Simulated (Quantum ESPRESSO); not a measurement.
## ZnSe (Stilleite): zone-centre phonons

Which modes does ZnSe (Stilleite) have at the zone centre?

Calculated with Quantum ESPRESSO 7.5; DFT LDA, scalar-relativistic, plane waves, PseudoDojo norm-conserving pseudopotentials.

Experimental background.

“Phonon-based partition of (ZnSe-like) semiconductor mixed crystals on approach to their pressure-induced structural transition” (2020, arxiv:2008.07187) quotes from earlier work for ZnSe, zincblende (pure ZnSe, earlier work): Raman mode (TO) about 207 cm⁻¹ [Literature Raman frequency quoted as a normalising parameter in the cross-section model].

Most raw output is cut from this account.

### Step 1. The starting structure

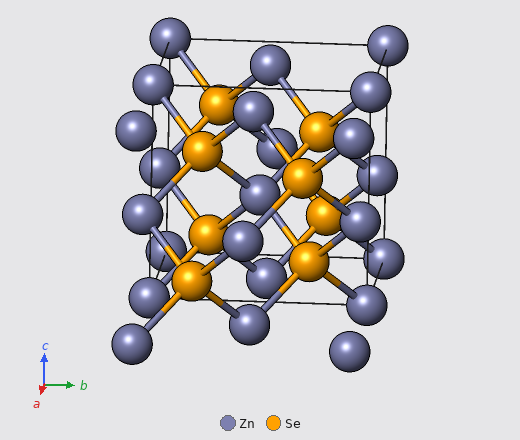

Start, viewed slightly off an axis; zinc blue, selenium orange. 2×1×1 cells are drawn. This picture shows the conventional cell, with its axes. Bonds to atoms that aren't drawn are left out. Some periodic images of atoms are drawn too.

Coordinates:

```
Zn Se
1.0
    -2.83380    0.00000    2.83380
     0.00000    2.83380    2.83380
    -2.83380    2.83380    0.00000
Zn Se
1 1
Cartesian
  0.0000 0.0000 0.0000
  -1.4169 1.4169 1.4169
```

### Step 2. A first look

A cheap run with smearing and empty bands tells whether the crystal has a gap, which decides between fixed occupations and smearing later on.

probe.in

```
 &control
    calculation='scf',
    prefix='x',
    outdir='./tmp',
    pseudo_dir='./pseudo',
    tprnfor=.true.,
    tstress=.true.,
    verbosity='high',
 /
 &system
    ibrav=2,
    celldm(1)=10.71021178,
    nat=2,
    ntyp=2,
    ecutwfc=95.0,
    occupations='smearing',
    smearing='gaussian',
    degauss=0.01,
 /
 &electrons
    conv_thr=1.0d-07,
    mixing_beta=0.7,
    electron_maxstep=100,
 /
ATOMIC_SPECIES
 Zn     65.3800  Zn.upf
 Se     78.9710  Se.upf
ATOMIC_POSITIONS crystal
 Zn     0.000000000   0.000000000   0.000000000
 Se     0.250000000   0.250000000   0.250000000
K_POINTS automatic
 6 6 6 0 0 0
```

On the command line:

```bash
$ OMP_NUM_THREADS=1 mpirun -n 4 pw.x -nk 4 -in probe.in > probe.out
```

Wall time 6.6 s (4 MPI ranks of Arm Neoverse V1, shared host); 26 s of CPU time.

Numbers from this step:

```
volume per atom   : 22.76 Å³
pressure          : -3.504 GPa
gap on the k-mesh : 1.028 eV
```

A gap of 1.0 eV opens on this mesh, so the crystal is taken as an insulator; the start stands at -3.5 GPa.

### Step 3. Relaxation

The relaxation runs at a cutoff a fifth above that of the response, since stress converges more slowly with the basis than frequencies do. Forces and stress are brought to rest with tight thresholds.

relax.in

```
 &control
    calculation='vc-relax',
    prefix='x',
    outdir='./tmp',
    pseudo_dir='./pseudo',
    tprnfor=.true.,
    tstress=.true.,
    forc_conv_thr=2.0d-05,
    etot_conv_thr=1.0d-07,
    nstep=40,
 /
 &system
    ibrav=2,
    celldm(1)=10.71021178,
    nat=2,
    ntyp=2,
    ecutwfc=114,
    occupations='fixed',
    nbnd=20,
 /
 &electrons
    conv_thr=1.0d-11,
    mixing_beta=0.7,
    electron_maxstep=100,
 /
 &ions
 /
 &cell
    press_conv_thr=0.2,
 /
ATOMIC_SPECIES
 Zn     65.3800  Zn.upf
 Se     78.9710  Se.upf
ATOMIC_POSITIONS crystal
 Zn     0.000000000   0.000000000   0.000000000
 Se     0.250000000   0.250000000   0.250000000
K_POINTS automatic
 8 8 8 0 0 0
```

On the command line:

```bash
$ OMP_NUM_THREADS=1 mpirun -n 4 pw.x -nk 4 -in relax.in > relax.out
```

Elapsed: 2.2 min, on 4 MPI ranks.

Step by step:

```tsv
step	energy less that of the first step (eV)	largest force (eV/Å)	pressure (GPa)	volume (Å³)
1	0.0000	0.0000	-3.51	45.51
2	-0.0150	0.0000	-2.44	44.70
3	-0.0267	0.0000	-0.64	43.51
4	-0.0275	0.0000	0.04	43.10
5	-0.0275	0.0000	0.00	43.12
6	-0.0275	0.0000	0.00	43.12
7	-0.0274	0.0000	0.00	43.12
```

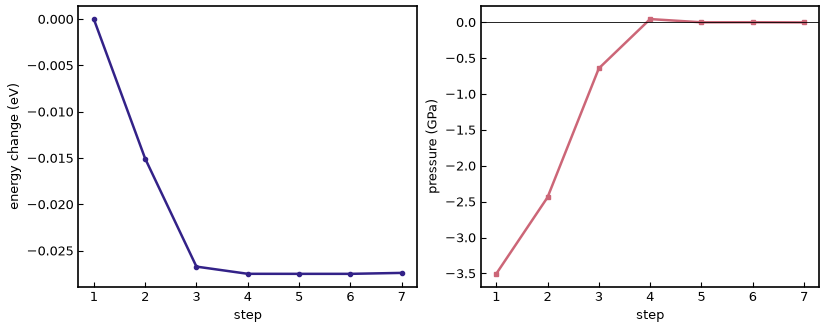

Energy and pressure along the relaxation.

```tsv
conventional cell, symmetrised	before	after	change
a (Å)	5.668	5.567	-1.8 %
b (Å)	5.668	5.567	-1.8 %
c (Å)	5.668	5.567	-1.8 %
volume (Å³/atom)	22.76	21.56	-5.3 %
```

Final coordinates:

```
Zn Se
1.0
    -2.78331    0.00000    2.78331
     0.00000    2.78331    2.78331
    -2.78331    2.78331    0.00000
Zn Se
1 1
Cartesian
  0.0000 0.0000 0.0000
  -1.3917 1.3917 1.3917
```

The last row of the table of steps is pw.x's closing run on a basis chosen anew for the final cell, so its energy can jump.

This step gave:

* volume per atom: 21.56 Å³
* pressure: -0.002 GPa
* gap on the k-mesh: 1.249 eV

The volume changes by -5.3 % from the cell with which this run began.

### Step 4. Self-consistent run for the response

The response is built on this ground state, so it is converged far tighter than an energy would need. With a gap, occupations are fixed, which also allows the response to an electric field.

scf.in

```
 &control
    calculation='scf',
    prefix='x',
    outdir='./tmp',
    pseudo_dir='./pseudo',
    tprnfor=.true.,
    tstress=.true.,
 /
 &system
    ibrav=2,
    celldm(1)=10.51940265,
    nat=2,
    ntyp=2,
    ecutwfc=95.0,
    occupations='fixed',
    nbnd=20,
 /
 &electrons
    conv_thr=1.0d-12,
    mixing_beta=0.7,
    electron_maxstep=100,
 /
ATOMIC_SPECIES
 Zn     65.3800  Zn.upf
 Se     78.9710  Se.upf
ATOMIC_POSITIONS crystal
 Zn     0.000000000   0.000000000   0.000000000
 Se     0.250000000   0.250000000   0.250000000
K_POINTS automatic
 8 8 8 0 0 0
```

On the command line:

```bash
$ OMP_NUM_THREADS=1 mpirun -n 4 pw.x -nk 4 -in scf.in > scf.out
```

The job ended after 15 s (4 MPI ranks).

The cell stands at -0.002 GPa, close enough for phonons.

### Step 5. Zone-centre response

At q = 0 one unit cell holds all displacements; symmetry groups them into irreducible representations that are solved one by one. The response to a field gives ε∞ and the Born charges, which polar modes need.

ph.in

```
phonons
 &inputph
    prefix='x',
    outdir='./tmp',
    fildyn='g.dyn',
    tr2_ph=1.0d-18,
    epsil=.true.,
 /
0.000000000000 0.000000000000 0.000000000000
```

On the command line:

```bash
$ OMP_NUM_THREADS=1 mpirun -n 4 ph.x -nk 4 -in ph.in > ph.out
```

It took 8.2 min on 4 MPI ranks; 33 min of CPU time.

This step gave:

```yaml
miss_of_the_charge_sum_rule: 0.05114 e
largest_acoustic_frequency_at_the_zone_centre_before_the_sum_rule: -1.6 cm⁻¹
highest_optical_zone_centre_mode_no_lo_to_term: 219.3 cm⁻¹
lowest_optical_zone_centre_mode: 219.3 cm⁻¹
mean_high_frequency_dielectric_constant: 8.348
largest_born_charge_in_size_third_of_the_trace: 2.030 e
```

Born charge (rows field, columns displacement), before the sum rule (e), principal values of the symmetric part by kind of site:

```tsv
atom	atoms with these values	low	middle	high	mean
Zn1	1	1.98	1.98	1.98	1.98
Se2	1	-2.03	-2.03	-2.03	-2.03
```

In full for Se2:

```
-2.03  0.00  0.00
 0.00 -2.03  0.00
 0.00  0.00 -2.03
```

High-frequency dielectric tensor:

```
8.35 0.00 0.00
0.00 8.35 0.00
0.00 0.00 8.35
```

The acoustic modes at Γ come out as far as 1.6 cm⁻¹ from zero, where they should vanish, a small numerical error; the Born charges miss their sum rule by 0.051 e, too much: mesh or cutoff is short for the field response.

### Step 6. Zone-centre analysis

A rigid shift of the crystal must cost nothing, but grids and finite bases break this; the acoustic sum rule is imposed before the matrix is diagonalised again. With Born charges the intensities follow, and the static dielectric tensor.

dynmat.in

```
 &input
    fildyn='g.dyn',
    asr='simple',
    fileig='dynmat.eig',
    lperm=.true.,
 /
```

On the command line:

```bash
$ dynmat.x -in dynmat.in > dynmat.out
```

Run time: 0.45 s. Hardware: 1 thread.

Numbers from this step:

```yaml
mean_static_dielectric_constant: 11.01
```

Unit eigenvectors of the mass-weighted matrix after the sum rule; no LO-TO term. Modes at Γ, with each element's share of the kinetic energy:

```tsv
mode	frequency (cm⁻¹)	symmetry	Zn %	Se %
1	0.0	acoustic	45	55
2	0.0	acoustic	45	55
3	0.0	acoustic	45	55
4	219.3	T2	55	45
5	219.3	T2	55	45
6	219.3	T2	55	45
```

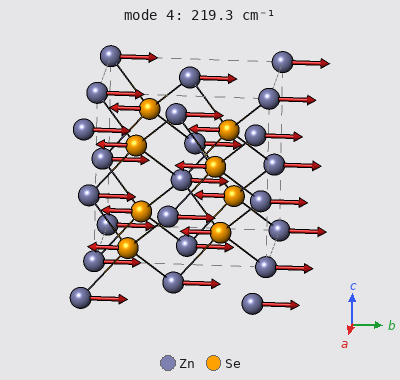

Displacement patterns of mode 4 at Γ; arrows are exaggerated. Bonds to atoms that aren't drawn are left out. 2×1×1 conventional cells are drawn. Some periodic images of atoms are drawn too.

Degenerate modes summed, no LO-TO term. Infrared lines, with heights relative to the strongest:

```tsv
position (cm⁻¹)	lines merged	label	IR intensity, relative
219	3	T2	100
```

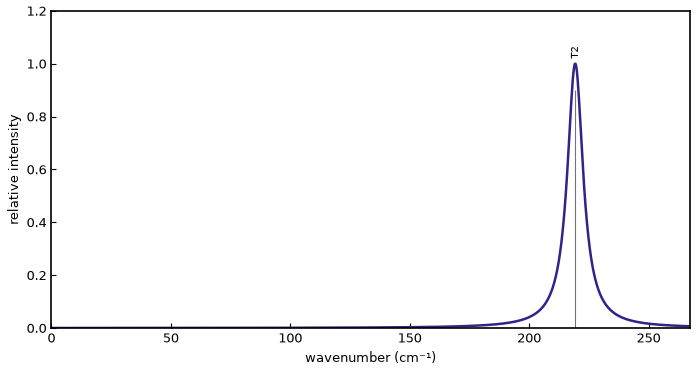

The infrared spectrum, broadened with Lorentzians of width 8 cm⁻¹; bars mark the lines.

Static dielectric tensor (ions relaxed, fixed cell):

```
11.01  0.00  0.00
 0.00 11.01  0.00
 0.00  0.00 11.01
```

The rule moves no optical mode by more than 0.1 cm⁻¹.

### Step 7. The LO-TO splitting (1 0 0)

A longitudinal polar mode sets up a macroscopic field that stiffens it; the term hangs on the direction from which q goes to zero.

dynmat.in

```
 &input
    fildyn='g.dyn',
    asr='simple',
    fileig='dynmat.eig',
    q(1)=1.0,
    q(2)=0.0,
    q(3)=0.0,
 /
```

On the command line:

```bash
$ dynmat.x -in dynmat.in > dynmat.out
```

The job ended after 0.45 s (1 thread).

This step gave:

```
highest mode moved by the LO-TO term : 251.9 cm⁻¹
```

Zone-centre frequencies as printed; negative means imaginary. Modes:

```tsv
mode	frequency (cm⁻¹)
1	0
2	0
3	0
4	219.3
5	219.3
6	251.9
```

The field moves one mode, from 219 to 252 cm⁻¹; the others stay.

### Step 8. What came out

```yaml
space_group_after_relaxation: F-43m
volume_per_atom: 21.6 Å³
gap_on_the_k_mesh: 1.25 eV
highest_optical_zone_centre_mode_no_lo_to_term: 219.3 cm⁻¹
highest_mode_moved_by_the_lo_to_term_probably_not_converged_in_the_k_mesh: 251.9 cm⁻¹
mean_high_frequency_dielectric_constant_probably_not_converged_in_the_k_mesh: 8.35
largest_born_charge_in_size_third_of_the_trace_probably_not_converged_in_the_k_mesh: 2.03 e
mean_static_dielectric_constant_probably_not_converged_in_the_k_mesh: 11.0
imaginary_optical_modes_at_the_zone_centre_no_q_mesh_in_this_session: none
```

In words: At the LDA level the optical modes of ZnSe (Stilleite) at the zone centre (no LO-TO term) lie at 219 cm⁻¹. Along the directions run, the highest mode that the macroscopic field moves lies at 252 cm⁻¹. Lattice motion raises the mean dielectric constant from 8.348 to 11.01. The Born charges miss their sum rule by 0.051 e, a sign that the k mesh or the cutoff is short for the field response. ε∞, the Born charges and what follows from them are probably not converged in the k mesh. The Lyddane-Sachs-Teller relation holds: (ωLO/ωTO)² is 1.32 and ε₀/ε∞ is 1.32. These are harmonic frequencies at zero temperature: anharmonic shifts and linewidths and thermal expansion are left out.

Calculation against experiment:

| quantity | measured | LDA PseudoDojo norm-conserving, Quantum ESPRESSO |
| --- | --- | --- |
| Raman mode, TO (cm⁻¹) | 207 | 219 (+5.9 %) |

Measured values from arxiv:2008.07187 (2020).

**Verdict.** The Raman mode is off by +5.9 %: fair agreement. The grades are ours: good and fair within 3 and 7 % for the Raman mode. Zero-point motion and thermal expansion are not in the computed Raman mode. Limits of convergence are named above.

[Host names and launcher messages were left out of these logs when they were recorded.]

[Logs are printed without paths, hosts, clocks, repeated set-up lines and the standing remarks that a program may print on its own settings, such as how far it seeks lower states.]

[Hosts, paths, dates, database ids (printed as entryN), source tags and the programs' standing remarks are cut or masked in the printed files.]
